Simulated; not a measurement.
# Single-point calculation of TiO$_{2}$

System: TiO$_{2}$ (P-42₁m, 6 atoms in the cell).
Method: DFT LDA, scalar-relativistic, plane waves, PAW, PAW set soft_1, no spin polarisation.

The structure derives from an entry of the Crystallography Open Database. Figures and captions count atoms from 1; the log counts them from 0 in places.

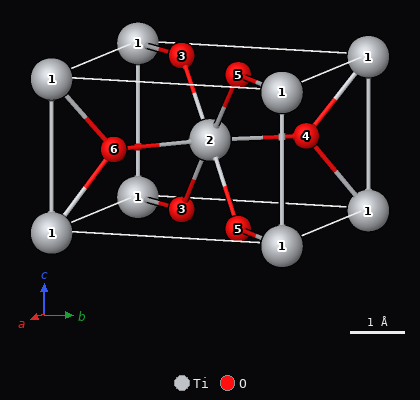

The structure as given in the input (ball-and-stick view of the cell of the calculation, seen slightly off an axis; atoms are numbered from 1 in the order of the input). Near neighbours in the crystal (not all of them lie inside the picture): Ti has 6 O at 1.91 to 1.98 Å and 2 Ti at 2.92 Å; O has 3 Ti at 1.91 to 1.98 Å.

Summary

```json
{"quantity": "outcome", "value": "converged"}
{"quantity": "space group (tolerance 0.01 Å)", "value": "P-42₁m (113)"}
{"quantity": "electrons treated", "value": "48"}
{"quantity": "free energy", "value": "−7130.4036 eV"}
{"quantity": "Fermi energy", "value": "9.663 eV"}
{"quantity": "gap on the k-point mesh", "value": "1.86 eV"}
{"quantity": "pressure", "value": "−5.78 GPa"}
{"quantity": "largest force (length of the vector)", "value": "0.111 eV/Å"}
{"quantity": "hardware", "value": "4 threads of Intel Xeon (Granite Rapids), 32 GiB of memory available, shared host"}
{"quantity": "wall time", "value": "2.4 s (CPU time 8.8 s)"}
{"quantity": "peak memory", "value": "0.47 GiB"}
```

Warnings of the run: the PAW datasets were made with another functional. The cell is under a tension of 5.8 GPa at this level, so it is not at its equilibrium volume.

Input file
```yaml
crystal:
  lattice:
    - [4.6096256912, 0.0, 0.0]
    - [0.0, 4.6096256912, 0.0]
    - [0.0, 0.0, 2.9174869449]
  atoms:
    - { symbol: Ti, position: [0.0, 0.0, -0.0160412029] }
    - { symbol: Ti, position: [0.5, 0.5, 0.5160412029] }
    - { symbol: O, position: [0.3039457558, 0.3039457558, 0.0017915669] }
    - { symbol: O, position: [0.1960542442, 0.8039457558, 0.4982084331] }
    - { symbol: O, position: [0.6960542442, 0.6960542442, 0.0017915669] }
    - { symbol: O, position: [0.8039457558, 0.1960542442, 0.4982084331] }
basis:
  ecutwfc: 520.0
kpoints:
  mp_grid: { grid: [6, 6, 10] }
hamiltonian:
  xc: lda
  pseudopotentials: { kind: paw, paw: { folder: soft_1 } }
scf:
  occupations: { method: gaussian, width: 0.05 }
output:
  forces: true
  stress: true
  eigenvalues: true
  write_density: true
  write_potential: true
  elf: true
  volumetric_format: npy
```

Command:
```bash
dft run input.yaml --threads 4 --pin off --max-ram 8192MiB --backend cpu --events-out ev --progress --plain --runs-dir out
```

The program's output
```
Warning: [file] the record states the generating functional pbe (its physics header spells it `PBE`), which answers neither for hamiltonian.xc's functional nor for the lda family's — results may be inconsistent (PPs are generated against a specific XC)
Warning: [file] the record states the generating functional pbe (its physics header spells it `PBE`), which answers neither for hamiltonian.xc's functional nor for the lda family's — results may be inconsistent (PPs are generated against a specific XC)
Engine: dft, x86_64-unknown-linux-gnu
Pseudopotentials: kind: paw
Pseudopotential: Ti, paw, valence charge 12, recommended cutoff 420 eV (normal), [file]
Pseudopotential: O, paw, valence charge 6, recommended cutoff 420 eV (normal), [file]
Functional definition: SPW92
  exchange = slater_x
  correlation = pw_c
Crystal: 6 atoms, lattice volume = 61.993 Å³
Basis set: ecut = 520 eV, 1659 PW (Γ)
Bands: 30, of which v1, the nominal top of the filled ones, is band 24 counted from 1 (23 counted from 0)
Symmetry: 8 space group operations
Space group: P-421m (ITA 113), of the structure as read, at distance tolerance 4.0e-5 Å
k-points: 60 of 360 (time reversal used)
Non-local potential: Ti, projectors of the file, l = 0: 3, l = 1: 2, l = 2: 3, l = 3: 1
Non-local potential: O, projectors of the file, l = 0: 2, l = 1: 2, l = 2: 1
PAW form: soft (Blöchl's): semilocal exchange-correlation on the pseudo side does not see the compensation charge
PAW frozen core: Ti, regenerated for the run's functional, and the local potential with it (the file was generated under x = pbe(κ = 0.804, μ = 0.2195149727645171), c = pbe(β = 0.06672455060314922))
PAW frozen core: O, regenerated for the run's functional, and the local potential with it (the file was generated under x = pbe(κ = 0.804, μ = 0.2195149727645171), c = pbe(β = 0.06672455060314922))
PAW one-centre angular grid: Ti, 590 points (default); XC on 64 Gauss nodes
PAW one-centre angular grid: O, 110 points (default); XC on 64 Gauss nodes
Initial density: superposition of atomic densities (chi_scale 0.1, normalization cell, long waves kept (reshape's long-wave potential 0.00 eV rms))
Initial wavefunctions: pseudopotential atomic-orbital guess
Functional: x = slater, c = lda
SCF iter   1: F=—  HF=-7130.686990 eV  |F-HF|=—  |Δ(HF+E_count)|=         —  Δρ=5.38e-2  dr2=1.66e0  ethr=3.10e-3  ⟨swp⟩=5.5  Hψ=6257  notcnv=0
preconditioner: auto → Resta (q_TF=auto, 2.614 Å⁻¹)  ε∞=8.8  [insulator: Δε(μ)=1.901 eV  Ē_g=9.554 eV  σ=0.050 eV  W_gap=1.00  n_scr=18 (ndim 8)  ℏωp=26.7 eV  f_vac=0.000  D(μ)=0.00/eV (n_scr^D=0)  ε∞_Penn≈8.8]
SCF iter   2: F=—  HF=-7130.520022 eV  |F-HF|=—  |Δ(HF+E_count)|=   1.67e-1  Δρ=3.10e-2  dr2=5.52e-1  ethr=3.10e-3  ⟨swp⟩=2.0  Hψ=2528  notcnv=0  defer=92
SCF iter   3: F=—  HF=-7130.408447 eV  |F-HF|=—  |Δ(HF+E_count)|=   1.12e-1  Δρ=5.43e-3  dr2=2.54e-2  ethr=1.15e-3  ⟨swp⟩=2.1  Hψ=2799  notcnv=0  defer=92
SCF iter   4: F=—  HF=-7130.403604 eV  |F-HF|=—  |Δ(HF+E_count)|=   4.84e-3  Δρ=1.87e-3  dr2=2.62e-3  ethr=5.30e-5  ⟨swp⟩=2.1  Hψ=2551  notcnv=0  defer=92
SCF iter   5: F=—  HF=-7130.403616 eV  |F-HF|=—  |Δ(HF+E_count)|=   1.24e-5  Δρ=4.22e-4  dr2=9.17e-5  ethr=5.46e-6  ⟨swp⟩=2.0  Hψ=2215  notcnv=0  defer=92
SCF iter   6: F=—  HF=-7130.403610 eV  |F-HF|=—  |Δ(HF+E_count)|=   6.58e-6  Δρ=9.80e-5  dr2=5.90e-6  ethr=1.91e-7  ⟨swp⟩=2.0  Hψ=2736  notcnv=0  defer=92
SCF iter   7: F=—  HF=-7130.403610 eV  |F-HF|=—  |Δ(HF+E_count)|=   6.34e-7  Δρ=2.39e-5  dr2=3.64e-7  ethr=1.23e-8  ⟨swp⟩=2.1  Hψ=2382  notcnv=0  defer=92
SCF iter   8: F=-7130.403610 eV  HF=-7130.403610 eV  |F-HF|=4.77e-10  |Δ(HF+E_count)|=   2.54e-8  Δρ=3.48e-6  dr2=5.67e-9  ethr=2.08e-10  ⟨swp⟩=11.4  Hψ=11049  notcnv=0
SCF 1 converged in 8 iterations: F = -7130.403610 eV  dr2 = 5.67e-9
  greatest PAW one-centre occupation: 0.998 electrons in one spin orbital (limit 2), on the Ti atom at site 1 (counted from 0), in its partial waves of l = 0
```

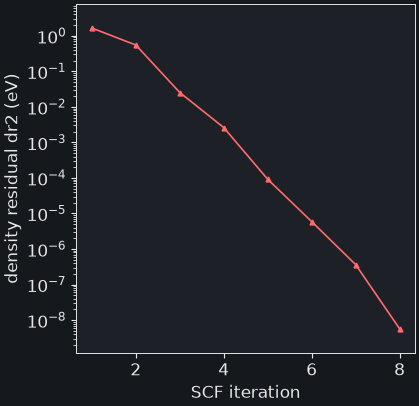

Convergence of the self-consistent field: density residual dr2 against the SCF iteration. The residual falls at every step.

```
SCF converged after 8 iterations
Free energy (F): -7130.403610 eV
Harris-Foulkes:  -7130.403610 eV  (|F-HF|=4.77e-10)
Internal energy: -7130.403610 eV  (E = F + TS)
E sigma→0 (E₀):  -7130.403610 eV
Fermi energy:    9.663329 eV
--- Per-component energies (eV) ---
  E_band       = -400.823674
  E_kinetic    = 1225.868467
  E_local      = -3198.513371  (includes V_loc(G=0)·N_el)
  E_nonlocal   = 340.285904
  E_hartree    = 1201.827086
  E_xc         = -512.643599
  E_vxc        = -653.173246  (∫ρ·V_xc dr)
  E_paw        = -2589.449216  (= ΣΔE_a)
  E_vpaw       = -518.945098  (= ΣTr[D̂ρ^β])
  E_aug_tail   = 0.000816  (compensation charges beyond the density's cutoff)
  E_ewald      = -3598.819284
  E_core_change = 1.039587  (= ΣΔE_core)
  E_smearing   = -0.000000  (= −TS)
  E_closure    = -0.000000  (closes the sum)
  Σ components = -7130.403610   (vs F -7130.403610, Δ=0.00e0)
--- Forces (eV/Å), atoms counted from 1 ---
  atom   1  Ti    -0.00000000     0.00000000     0.03435707
  atom   2  Ti    -0.00000000     0.00000000    -0.03435707
  atom   3  O      0.07289702     0.07289702    -0.04221537
  atom   4  O     -0.07289702     0.07289702     0.04221537
  atom   5  O     -0.07289702    -0.07289702    -0.04221537
  atom   6  O      0.07289702    -0.07289702     0.04221537
  max |Σ_I F_I| component: 1.39e-17 eV/Å
--- Stress (GPa, compression-positive) ---
       -6.503629       0.000000       0.000000
        0.000000      -6.503629      -0.000000
        0.000000      -0.000000      -4.321535
  P = ⅓ Tr σ = -5.7763 GPa (-57.763 kbar)
--- Band table (eV; the first three rows and the last of 60) ---
  k-point 0: bands = ["-47.4254", "-47.4070", "-24.0773", "-24.0773", "-23.8996", "-23.8996", "-23.8554", "-23.8196", "-9.1860", "-7.9612", "-7.1958", "-7.1958", "2.9043", "3.3425", "3.6738", "4.9658", "4.9658", "6.1267", "6.1267", "6.8602", "8.1074", "8.2833", "8.2833", "8.7331", "10.5935", "10.8261", "11.2031", "11.3062", "11.3062", "13.2703"]
  k-point 1: bands = ["-47.4201", "-47.4026", "-24.0645", "-24.0645", "-23.9062", "-23.8968", "-23.8968", "-23.8728", "-9.0729", "-7.8939", "-7.2499", "-7.2499", "3.0591", "3.4623", "3.7942", "4.8035", "4.8035", "6.3728", "6.3728", "6.5283", "7.6566", "8.0770", "8.0770", "8.6961", "10.8679", "10.9481", "11.1221", "11.4311", "11.4311", "13.3476"]
  k-point 2: bands = ["-47.4062", "-47.3912", "-24.0370", "-24.0303", "-24.0303", "-24.0101", "-23.8901", "-23.8901", "-8.7641", "-7.7274", "-7.3914", "-7.3914", "3.4793", "3.7781", "4.1493", "4.6059", "4.6059", "5.7945", "6.7361", "6.7889", "6.7889", "7.5488", "7.5488", "8.5071", "10.9850", "11.1818", "11.3864", "11.7376", "11.7376", "13.1028"]
  k-point 59: bands = ["-47.3651", "-47.3651", "-24.3601", "-24.3601", "-23.9256", "-23.9256", "-23.8902", "-23.8902", "-7.8560", "-7.8560", "-7.4867", "-7.4867", "3.9390", "3.9390", "4.1278", "4.1278", "5.2168", "5.2168", "5.9073", "5.9073", "7.4430", "7.4430", "8.0691", "8.0691", "11.3571", "11.3571", "11.9516", "11.9516", "12.1246", "12.1246"]
```

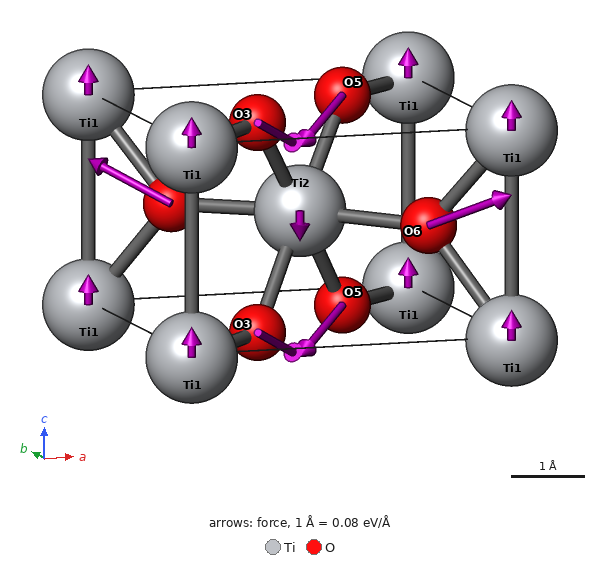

Forces on the atoms as pink arrows (ball-and-stick view of the cell of the calculation, seen slightly off an axis; atoms are numbered from 1 in the order of the input). The largest act on all 4 O atoms (0.11 eV/Å); Ti1, Ti2 (0.03 eV/Å). The geometry is not a stationary point of this energy.

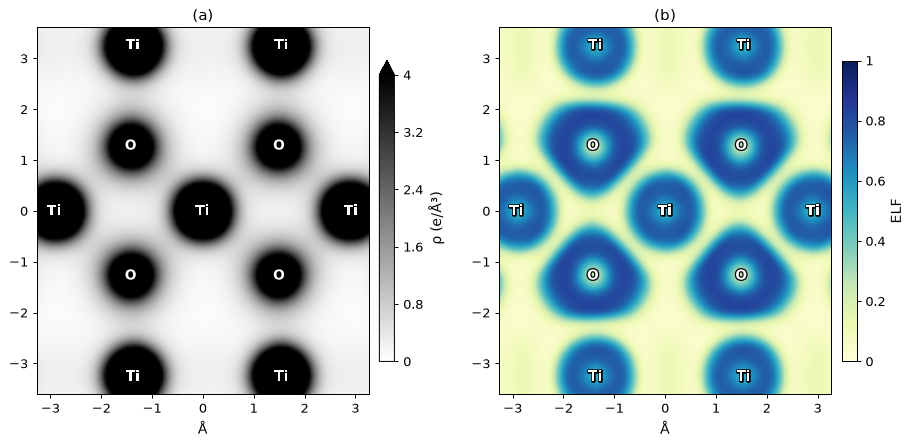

(a) valence charge density (pseudo); (b) ELF on the (110) plane of the conventional cell. Ti–O (1.91 Å): ρ at the midpoint is about 0.82 e/Å³; the ELF is about 0.20 at the midpoint. Ti–Ti (2.92 Å): ρ is about 0.25 e/Å³ halfway; the ELF is about 0.10 at the midpoint. Ti–O (1.97 Å): ρ is about 0.7 e/Å³ halfway; the ELF is about 0.20 at the midpoint. Away from the nuclei the density in this plane falls to 0.07 e/Å³ at its lowest. The strong features right at Ti lie inside the PAW spheres (semicore, d or f shells) and say nothing about bonding. Core electrons are frozen (PAW), so the fields are smoothed inside the atomic spheres.

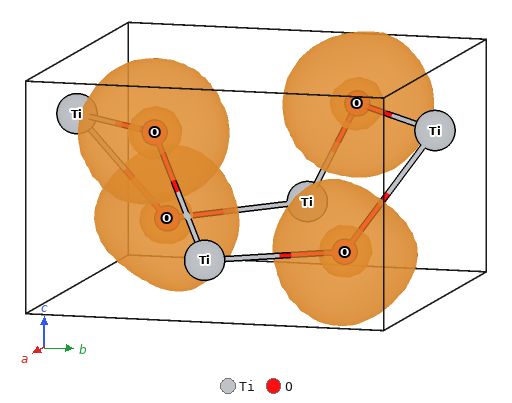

Isosurface of the ELF at 0.65 (orange), seen slightly off an axis. Core shells and regions of very low density are left out. Sticks mark near contacts. The outline is the cell set on symmetry axes. Along the contacts the grid gives the following. Ti–O (1.91 Å): the ELF is about 0.20 at the midpoint. Ti–Ti (2.92 Å): the ELF is about 0.10 at the midpoint.
